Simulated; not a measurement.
# CHBGe (singlet): one geometry, many settings

Aim: run CHBGe (singlet) at one geometry under a spread of methods and options, and see what each costs and gives.

Method: the settings change from run to run; program: unnamed code, Gaussian basis.

15 further runs of the same task are left out: 6 that didn't finish, 9 set aside as unsound or not needed. Runs told in other sessions of the task aren't counted.

## (1) The geometry

The geometry is a PBE0/def2-TZVP stationary point (not a proven minimum). No spin-orbit coupling is included. The filled d shell of Ge may be among the frozen orbitals whatever the setting's name suggests.

4 atoms, charge 0, spin multiplicity 1.

Atoms are counted from 1 here; the program's logs count them from 0.

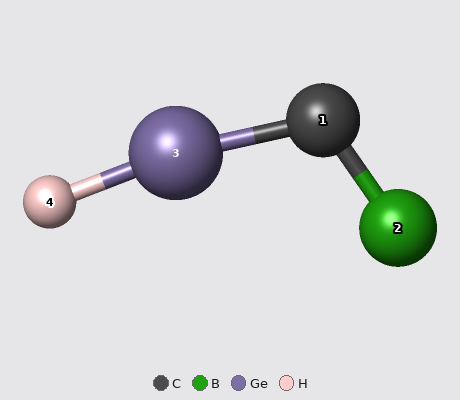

The geometry (carbon dark grey, boron green, germanium purple, hydrogen pink); atoms are numbered from 1 in the order of the file.

Geometry (Å):

```mol
CHBGe
  3D, bonds by distance, orders not assigned

  4  3  0  0  0  0  0  0  0  0999 V2000
    0.0000   -0.5813    1.1200 C   0  0
    0.0000    0.5108    2.1193 B   0  0
    0.0000    0.0097   -0.4755 Ge  0  0
    0.0000    0.7502   -1.8112 H   0  0
  1  2  8  0
  1  3  8  0
  3  4  8  0
M  END
```

## (2) BCCD(T) on RHF/cc-pVDZ

Contents of in.yaml:

```yaml
crystal:
  periodic: [false, false, false]
  atoms:
    - {symbol: C, position_ang: [0.000000, -0.581256, 1.120016]}
    - {symbol: B, position_ang: [0.000000, 0.510830, 2.119260]}
    - {symbol: Ge, position_ang: [0.000000, 0.009671, -0.475467]}
    - {symbol: H, position_ang: [0.000000, 0.750227, -1.811225]}
basis:
  gaussian: {orbitals: cc-pVDZ}
magnetization: {spin_polarized: false}
correlation: {method: bccd_t, electrons: outside_noble_gas}
scf: {omitted_lower_state_checks: [cluster_reference]}
output: {forces: true}
```

Started as:

```bash
$ dft run in.yaml --threads 1 --pin off --events-out ev --progress --plain --max-ram 2393MiB
```

Log:

```text
Functional definition: HF
  name "HF"
  cite "Fock, Z. Phys. 61, 126 (1930) doi:10.1007/BF01340294"
  parent pbe
  exchange = exact_x
  correlation = 0
these checks for a lower state are left out or cut short: cluster_reference
637 factors; integrals over basis functions are off by at most 1.0e-3 eV
mean field evaluation 1: about -58179.7688 eV, gradient 3.4e1 eV
mean field evaluation 2: about -58179.8454 eV, gradient 3.4e1 eV
mean field evaluation 4: about -58183.7072 eV, gradient 3.8e0 eV
mean field evaluation 8: about -58183.8532 eV, gradient 3.8e-1 eV
mean field evaluation 16: about -58172.0812 eV, gradient 3.1e1 eV
mean field evaluation 32: about -58182.8155 eV, gradient 6.8e0 eV
mean field -58183.85937784 eV, -2138.2173936994 hartree, gradient 5.6e-6 eV, S^2 0.000000; 4 other end points of the search recorded, 0 dependent functions left out; unrestricted orbitals would lower it
16 core orbitals not correlated: weight in the atoms' cores, before any rotation towards them, 0.998 or more for the frozen orbitals, at most 0.001 for the correlated occupied ones
reference -58183.85937784 eV, -2138.2173936994 hartree; 6, 6 occupied and 38, 38 virtual orbitals, 637 factors
second order -8.03774744 eV of doubles, -0.00000000 eV of singles
cycle   1  -8.03063713 eV  change    7.1e-3 eV  update   1.5e-1
cycle   2  -8.44422418 eV  change   -4.1e-1 eV  update   6.5e-2
cycle   3  -8.62480403 eV  change   -1.8e-1 eV  update   5.0e-2
cycle   4  -8.65214435 eV  change   -2.7e-2 eV  update   2.6e-2
cycle   5  -8.64417112 eV  change    8.0e-3 eV  update   1.6e-2
cycle   6  -8.64317765 eV  change    9.9e-4 eV  update   1.1e-2
cycle   7  -8.63345558 eV  change    9.7e-3 eV  update   5.5e-3
cycle   8  -8.62838809 eV  change    5.1e-3 eV  update   2.6e-3
cycle   9  -8.62799879 eV  change    3.9e-4 eV  update   1.0e-3
cycle  10  -8.62791922 eV  change    8.0e-5 eV  update   5.4e-4
cycle  11  -8.62756531 eV  change    3.5e-4 eV  update   2.4e-4
cycle  12  -8.62795686 eV  change   -3.9e-4 eV  update   1.1e-4
cycle  13  -8.62790123 eV  change    5.6e-5 eV  update   4.7e-5
cycle  14  -8.62795587 eV  change   -5.5e-5 eV  update   2.5e-5
cycle  15  -8.62799908 eV  change   -4.3e-5 eV  update   1.1e-5
cycle  16  -8.62799398 eV  change    5.1e-6 eV  update   6.5e-6
cycle  17  -8.62799877 eV  change   -4.8e-6 eV  update   3.7e-6
cycle  18  -8.62799585 eV  change    2.9e-6 eV  update   1.7e-6
perturbative correction -0.68175356 eV, -0.0250539812 hartree
the calculation of the forces begins
Total energy: -58193.16912726 eV, -2138.5595206800 hartree
Atom 0 at     0.000000    -0.581256     1.120016 Å, force     0.000000    -1.333682     0.777452 eV/Å
Atom 1 at     0.000000     0.510830     2.119260 Å, force     0.000000     0.842269     0.877905 eV/Å
Atom 2 at     0.000000     0.009671    -0.475467 Å, force    -0.000000     0.348891    -1.502316 eV/Å
Atom 3 at     0.000000     0.750227    -1.811225 Å, force    -0.000000     0.142522    -0.153041 eV/Å
Dipole moment:     0.000000     0.011107    -1.042196 e Å
Checks for a lower state left out: cluster_reference
```

Run time: 4.9 s. Hardware: 1 thread of Arm Neoverse V1, shared host.

From the report: correlation -9.3097 eV; largest double amplitude 0.09.

## (3) MP2 on RHF/def2-SVPD

Edit in.yaml of step 2 so:

```diff
@@ -8,6 +8,4 @@
 basis:
-  gaussian: {orbitals: cc-pVDZ}
+  gaussian: {orbitals: def2-SVPD}
 magnetization: {spin_polarized: false}
-correlation: {method: bccd_t, electrons: outside_noble_gas}
-scf: {omitted_lower_state_checks: [cluster_reference]}
-output: {forces: true}
+correlation: {method: mp2, electrons: outside_noble_gas}
```

The command is unchanged.

Log:

```text
Functional definition: HF
  name "HF"
  cite "Fock, Z. Phys. 61, 126 (1930) doi:10.1007/BF01340294"
  parent pbe
  exchange = exact_x
  correlation = 0
849 factors; integrals over basis functions are off by at most 9.1e-4 eV
mean field evaluation 1: about -58171.7086 eV, gradient 3.5e1 eV
mean field evaluation 2: about -58171.7804 eV, gradient 3.5e1 eV
mean field evaluation 4: about -58175.9088 eV, gradient 3.9e0 eV
mean field evaluation 8: about -58176.0486 eV, gradient 8.0e-1 eV
mean field evaluation 16: about -58176.0682 eV, gradient 2.3e-6 eV
mean field evaluation 32: about -58175.0047 eV, gradient 1.3e1 eV
mean field -58176.06818700 eV, -2137.9310727168 hartree, gradient 2.3e-6 eV, S^2 0.000000; 3 other end points of the search recorded, 0 dependent functions left out; unrestricted orbitals would lower it
16 core orbitals not correlated: weight in the atoms' cores, before any rotation towards them, 0.999 or more for the frozen orbitals, at most 0.001 for the correlated occupied ones
reference -58176.06818700 eV, -2137.9310727168 hartree; 6, 6 occupied and 64, 64 virtual orbitals, 849 factors
second order -8.27666600 eV of doubles, -0.00000000 eV of singles
Total energy: -58184.34485300 eV, -2138.2352345823 hartree
```

Wall time 3.2 s (1 thread of Arm Neoverse V1, shared host).

## (4) CCSDT(Q)/B on RHF/6-31G

Edit in.yaml of step 3 so:

```diff
@@ -8,4 +8,4 @@
 basis:
-  gaussian: {orbitals: def2-SVPD}
+  gaussian: {orbitals: 6-31G}
 magnetization: {spin_polarized: false}
-correlation: {method: mp2, electrons: outside_noble_gas}
+correlation: {method: ccsdt_q_b, electrons: outside_noble_gas}
```

Same command.

Log:

```text
Functional definition: HF
  name "HF"
  cite "Fock, Z. Phys. 61, 126 (1930) doi:10.1007/BF01340294"
  parent pbe
  exchange = exact_x
  correlation = 0
926 factors; integrals over basis functions are off by at most 1.5e-7 eV
mean field evaluation 1: about -58170.8002 eV, gradient 3.2e1 eV
mean field evaluation 2: about -58170.8441 eV, gradient 3.2e1 eV
mean field evaluation 4: about -58174.2321 eV, gradient 3.4e0 eV
mean field evaluation 8: about -58174.3644 eV, gradient 3.5e-1 eV
mean field evaluation 16: about -58174.3695 eV, gradient 1.9e-6 eV
mean field evaluation 32: about -58168.4959 eV, gradient 9.9e-4 eV
mean field evaluation 64: about -58168.4959 eV, gradient 1.0e-2 eV
mean field -58174.36951854 eV, -2137.8686478025 hartree, gradient 1.9e-6 eV, S^2 0.000000; 3 other end points of the search recorded, 0 dependent functions left out; unrestricted orbitals would lower it
determinant -58174.36951854 eV, -2137.8686478025 hartree, with singles and doubles -58180.88720492 eV, -2138.1081683591 hartree
determinant -58168.49590977 eV, -2137.6527966615 hartree, with singles and doubles -58175.02332366 eV, -2137.8926746973 hartree
16 core orbitals not correlated: weight in the atoms' cores, before any rotation towards them, 0.996 or more for the frozen orbitals, at most 0.003 for the correlated occupied ones
reference -58174.36951854 eV, -2137.8686478025 hartree; 6, 6 occupied and 27, 27 virtual orbitals, 926 factors
second order -5.96320484 eV of doubles, -0.00000000 eV of singles
cycle   1  -5.81394359 eV  change    1.5e-1 eV  update   1.7e-1
cycle   2  -6.42450424 eV  change   -6.1e-1 eV  update   9.9e-2
cycle   3  -6.89747333 eV  change   -4.7e-1 eV  update   5.7e-2
cycle   4  -6.93676221 eV  change   -3.9e-2 eV  update   3.1e-2
cycle   5  -6.93519500 eV  change    1.6e-3 eV  update   2.3e-2
cycle   6  -6.96152249 eV  change   -2.6e-2 eV  update   1.5e-2
cycle   7  -6.98473133 eV  change   -2.3e-2 eV  update   9.7e-3
cycle   8  -6.98579492 eV  change   -1.1e-3 eV  update   5.6e-3
cycle   9  -6.98529565 eV  change    5.0e-4 eV  update   3.4e-3
cycle  10  -6.98731705 eV  change   -2.0e-3 eV  update   1.8e-3
cycle  11  -6.98666399 eV  change    6.5e-4 eV  update   9.8e-4
cycle  12  -6.98610734 eV  change    5.6e-4 eV  update   6.5e-4
cycle  13  -6.98652609 eV  change   -4.2e-4 eV  update   3.4e-4
cycle  14  -6.98643217 eV  change    9.4e-5 eV  update   2.1e-4
cycle  15  -6.98645827 eV  change   -2.6e-5 eV  update   1.3e-4
cycle  16  -6.98659112 eV  change   -1.3e-4 eV  update   7.4e-5
cycle  17  -6.98668304 eV  change   -9.2e-5 eV  update   4.2e-5
cycle  18  -6.98670278 eV  change   -2.0e-5 eV  update   2.5e-5
cycle  19  -6.98671430 eV  change   -1.2e-5 eV  update   1.3e-5
cycle  20  -6.98671967 eV  change   -5.4e-6 eV  update   6.4e-6
cycle  21  -6.98671990 eV  change   -2.2e-7 eV  update   3.3e-6
cycle  22  -6.98671958 eV  change    3.2e-7 eV  update   2.2e-6
cycle  23  -6.98672223 eV  change   -2.7e-6 eV  update   1.3e-6
cycle  24  -6.98672277 eV  change   -5.4e-7 eV  update   6.2e-7
perturbative correction -0.04981464 eV, -0.0018306543 hartree
Total energy: -58181.40605596 eV, -2138.1272357830 hartree
```

Wall time 9 s (1 thread of Arm Neoverse V1, shared host).

From the report: correlation -7.0365 eV; T1 0.061; largest double amplitude 0.13.

## (5) MRCISD+Q(relaxed)(2,5)/STO-3G

Edit in.yaml of step 4 so:

```diff
@@ -8,4 +8,5 @@
 basis:
-  gaussian: {orbitals: 6-31G}
-magnetization: {spin_polarized: false}
-correlation: {method: ccsdt_q_b, electrons: outside_noble_gas}
+  gaussian: {orbitals: STO-3G}
+hamiltonian: {pseudopotentials: {relativity: none}}
+correlation: {method: fic_mrcisd_q_relaxed, electrons: outside_noble_gas, active_space: {window: {electrons: 2, orbitals: 5}}}
+scf: {lower_state_search: light}
```

Same command.

Log:

```text
Functional definition: HF
  name "HF"
  cite "Fock, Z. Phys. 61, 126 (1930) doi:10.1007/BF01340294"
  parent pbe
  exchange = exact_x
  correlation = 0
325 factors; integrals over basis functions are off by at most 1.1e-4 eV
mean field evaluation 1: about -57516.7137 eV, gradient 2.3e1 eV
mean field evaluation 2: about -57516.7396 eV, gradient 2.2e1 eV
mean field evaluation 4: about -57518.9515 eV, gradient 2.6e0 eV
mean field evaluation 8: about -57519.0588 eV, gradient 1.3e-1 eV
mean field evaluation 16: about -57502.6741 eV, gradient 1.0e1 eV
mean field evaluation 32: about -57512.7528 eV, gradient 1.6e-5 eV
mean field -57519.05884495 eV, -2113.7864247334 hartree, gradient 2.7e-6 eV, S^2 0.000000; 4 other end points of the search recorded, 0 dependent functions left out; unrestricted orbitals would lower it
reference -57519.05884495 eV, -2113.7864247334 hartree; 22, 22 occupied and 7, 7 virtual orbitals, 325 factors
state -57520.10261103 eV, -2113.8247824296 hartree
contracted CI cycle   1: correlation 0.00000000 eV, 0.0000000000 hartree, residual 1.27e1 eV
contracted CI cycle   2: correlation -3.66163167 eV, -0.1345624820 hartree, residual 4.49e0 eV
contracted CI cycle   3: correlation -4.22191785 eV, -0.1551526192 hartree, residual 2.13e0 eV
contracted CI cycle   4: correlation -4.37969307 eV, -0.1609507517 hartree, residual 1.04e0 eV
contracted CI cycle   5: correlation -4.41388876 eV, -0.1622074202 hartree, residual 5.12e-1 eV
contracted CI cycle   6: correlation -4.42226604 eV, -0.1625152794 hartree, residual 2.52e-1 eV
contracted CI cycle   7: correlation -4.42476109 eV, -0.1626069709 hartree, residual 1.43e-1 eV
contracted CI cycle   8: correlation -4.42547548 eV, -0.1626332243 hartree, residual 8.50e-2 eV
contracted CI cycle   9: correlation -4.42571853 eV, -0.1626421561 hartree, residual 4.44e-2 eV
contracted CI cycle  10: correlation -4.42577863 eV, -0.1626443649 hartree, residual 2.11e-2 eV
contracted CI cycle  11: correlation -4.42579069 eV, -0.1626448079 hartree, residual 9.17e-3 eV
contracted CI cycle  12: correlation -4.42579303 eV, -0.1626448941 hartree, residual 4.08e-3 eV
contracted CI cycle  13: correlation -4.42579352 eV, -0.1626449121 hartree, residual 1.97e-3 eV
contracted CI cycle  14: correlation -4.42579363 eV, -0.1626449159 hartree, residual 8.37e-4 eV
contracted CI cycle  15: correlation -4.42579365 eV, -0.1626449167 hartree, residual 3.83e-4 eV
state -57520.10261103 eV, -2113.8247824296 hartree; corrected -57525.30832161 eV, -2114.0160887647 hartree
Total energy: -57525.30832161 eV, -2114.0160887647 hartree
```

Wall time 2.6 s (1 thread of Arm Neoverse V1, shared host).

From the report: 17 determinants; active occupations 1.84, 0.15, 0.00, 0.00, 0.00.

## (6) BCCD on RHF/def2-mTZVP

Contents of in.yaml:

```yaml
crystal:
  periodic: [false, false, false]
  atoms:
    - {symbol: C, position_ang: [0.000000, -0.581256, 1.120016]}
    - {symbol: B, position_ang: [0.000000, 0.510830, 2.119260]}
    - {symbol: Ge, position_ang: [0.000000, 0.009671, -0.475467]}
    - {symbol: H, position_ang: [0.000000, 0.750227, -1.811225]}
basis:
  gaussian: {orbitals: def2-mTZVP}
magnetization: {spin_polarized: false}
hamiltonian: {pseudopotentials: {relativity: scalar}}
correlation: {method: bccd, electrons: outside_noble_gas}
scf: {lower_state_search: off}
```

Launched as before.

Log:

```text
Functional definition: HF
  name "HF"
  cite "Fock, Z. Phys. 61, 126 (1930) doi:10.1007/BF01340294"
  parent pbe
  exchange = exact_x
  correlation = 0
these checks for a lower state are left out or cut short: stability, starts, cluster_reference, orbital_swaps, neighbouring_geometries, increment
724 factors; integrals over basis functions are off by at most 9.2e-4 eV
mean field evaluation 1: about -58647.5587 eV, gradient 4.0e1 eV
mean field evaluation 2: about -58647.6193 eV, gradient 4.0e1 eV
mean field evaluation 4: about -58652.3935 eV, gradient 4.7e0 eV
mean field evaluation 8: about -58652.5419 eV, gradient 9.1e-1 eV
mean field evaluation 16: about -58652.5656 eV, gradient 2.0e-6 eV
mean field -58652.56562215 eV, -2155.4420304770 hartree, gradient 1.9e-6 eV, S^2 0.000000; 0 other end points of the search recorded, 0 dependent functions left out
16 core orbitals not correlated: weight in the atoms' cores, before any rotation towards them, 0.999 or more for the frozen orbitals, at most 0.002 for the correlated occupied ones
reference -58652.56562215 eV, -2155.4420304770 hartree; 6, 6 occupied and 55, 55 virtual orbitals, 724 factors
second order -8.19959023 eV of doubles, -0.00000000 eV of singles
cycle   1  -8.04220610 eV  change    1.6e-1 eV  update   1.5e-1
cycle   2  -8.48720005 eV  change   -4.4e-1 eV  update   6.3e-2
cycle   3  -8.65749013 eV  change   -1.7e-1 eV  update   4.8e-2
cycle   4  -8.67709878 eV  change   -2.0e-2 eV  update   2.5e-2
cycle   5  -8.67070916 eV  change    6.4e-3 eV  update   1.6e-2
cycle   6  -8.67070290 eV  change    6.3e-6 eV  update   1.1e-2
cycle   7  -8.66305062 eV  change    7.7e-3 eV  update   5.6e-3
cycle   8  -8.65717138 eV  change    5.9e-3 eV  update   2.8e-3
cycle   9  -8.65678900 eV  change    3.8e-4 eV  update   1.1e-3
cycle  10  -8.65667730 eV  change    1.1e-4 eV  update   5.3e-4
cycle  11  -8.65629989 eV  change    3.8e-4 eV  update   2.5e-4
cycle  12  -8.65674269 eV  change   -4.4e-4 eV  update   1.2e-4
cycle  13  -8.65666432 eV  change    7.8e-5 eV  update   4.9e-5
cycle  14  -8.65673239 eV  change   -6.8e-5 eV  update   2.7e-5
cycle  15  -8.65677631 eV  change   -4.4e-5 eV  update   1.3e-5
cycle  16  -8.65677174 eV  change    4.6e-6 eV  update   7.2e-6
Total energy: -58661.22239389 eV, -2155.7601609707 hartree
Relativity: scalar
Checks for a lower state left out: stability, starts, cluster_reference, orbital_swaps, neighbouring_geometries, increment
```

Wall time 2.8 s (1 thread of Arm Neoverse V1, shared host).

From the report: correlation -8.6568 eV; largest double amplitude 0.09.

## (7) BCCD on RHF/cc-pVDZ

Edit in.yaml of step 6 so:

```diff
@@ -8,6 +8,5 @@
 basis:
-  gaussian: {orbitals: def2-mTZVP}
+  gaussian: {orbitals: cc-pVDZ}
 magnetization: {spin_polarized: false}
-hamiltonian: {pseudopotentials: {relativity: scalar}}
 correlation: {method: bccd, electrons: outside_noble_gas}
-scf: {lower_state_search: off}
+output: {forces: true}
```

The command is unchanged.

Log:

```text
Functional definition: HF
  name "HF"
  cite "Fock, Z. Phys. 61, 126 (1930) doi:10.1007/BF01340294"
  parent pbe
  exchange = exact_x
  correlation = 0
637 factors; integrals over basis functions are off by at most 1.0e-3 eV
mean field evaluation 1: about -58179.7688 eV, gradient 3.4e1 eV
mean field evaluation 2: about -58179.8454 eV, gradient 3.4e1 eV
mean field evaluation 4: about -58183.7072 eV, gradient 3.8e0 eV
mean field evaluation 8: about -58183.8532 eV, gradient 3.8e-1 eV
mean field evaluation 16: about -58179.7701 eV, gradient 3.4e1 eV
mean field evaluation 32: about -58177.8175 eV, gradient 6.0e-4 eV
mean field evaluation 64: about -58183.8592 eV, gradient 1.1e-1 eV
mean field evaluation 96: about -58166.1069 eV, gradient 1.6e1 eV
mean field -58183.85937784 eV, -2138.2173936994 hartree, gradient 5.6e-6 eV, S^2 0.000000; 4 other end points of the search recorded, 0 dependent functions left out; unrestricted orbitals would lower it
determinant -58183.85937784 eV, -2138.2173936994 hartree, with singles and doubles -58192.54074166 eV, -2138.5364279353 hartree
determinant -58177.81753441 eV, -2137.9953600484 hartree, with singles and doubles -58186.70479094 eV, -2138.3219607022 hartree
16 core orbitals not correlated: weight in the atoms' cores, before any rotation towards them, 0.998 or more for the frozen orbitals, at most 0.001 for the correlated occupied ones
reference -58183.85937784 eV, -2138.2173936994 hartree; 6, 6 occupied and 38, 38 virtual orbitals, 637 factors
second order -8.03774744 eV of doubles, -0.00000000 eV of singles
cycle   1  -8.60591656 eV  change    7.5e-2 eV  update   3.6e-2
cycle   2  -8.64298494 eV  change   -3.7e-2 eV  update   1.6e-2
cycle   3  -8.64382295 eV  change   -8.4e-4 eV  update   8.1e-3
cycle   4  -8.63098426 eV  change    1.3e-2 eV  update   5.9e-3
cycle   5  -8.62897849 eV  change    2.0e-3 eV  update   3.9e-3
cycle   6  -8.62722626 eV  change    1.8e-3 eV  update   2.1e-3
cycle   7  -8.62758311 eV  change   -3.6e-4 eV  update   6.9e-4
cycle   8  -8.62764826 eV  change   -6.5e-5 eV  update   3.6e-4
cycle   9  -8.62799335 eV  change   -3.5e-4 eV  update   1.2e-4
cycle  10  -8.62799680 eV  change   -3.4e-6 eV  update   5.8e-5
cycle  11  -8.62799593 eV  change    8.6e-7 eV  update   2.4e-5
cycle  12  -8.62799526 eV  change    6.7e-7 eV  update   1.3e-5
cycle  13  -8.62799211 eV  change    3.2e-6 eV  update   6.3e-6
cycle  14  -8.62799241 eV  change   -3.0e-7 eV  update   3.3e-6
cycle  15  -8.62799451 eV  change   -2.1e-6 eV  update   1.4e-6
WARN: the results are in doubt because among natural orbitals full CI differs from the method by -0.102 eV
the calculation of the forces begins
Total energy: -58192.48737236 eV, -2138.5344666496 hartree
Atom 0 at     0.000000    -0.581256     1.120016 Å, force     0.000000    -1.212797    -0.143620 eV/Å
Atom 1 at     0.000000     0.510830     2.119260 Å, force     0.000000     0.875562     0.893988 eV/Å
Atom 2 at     0.000000     0.009671    -0.475467 Å, force    -0.000000     0.445464    -0.680845 eV/Å
Atom 3 at     0.000000     0.750227    -1.811225 Å, force    -0.000000    -0.108228    -0.069523 eV/Å
Dipole moment:    -0.000000    -0.016085    -1.173192 e Å
In doubt: among natural orbitals full CI differs from the method by -0.102 eV
```

Wall time 6 s (1 thread of Arm Neoverse V1, shared host).

From the report: correlation -8.6280 eV; largest double amplitude 0.09. Mind the lines of doubt at the end of the log.

(Part 1 of 2 ends here.)
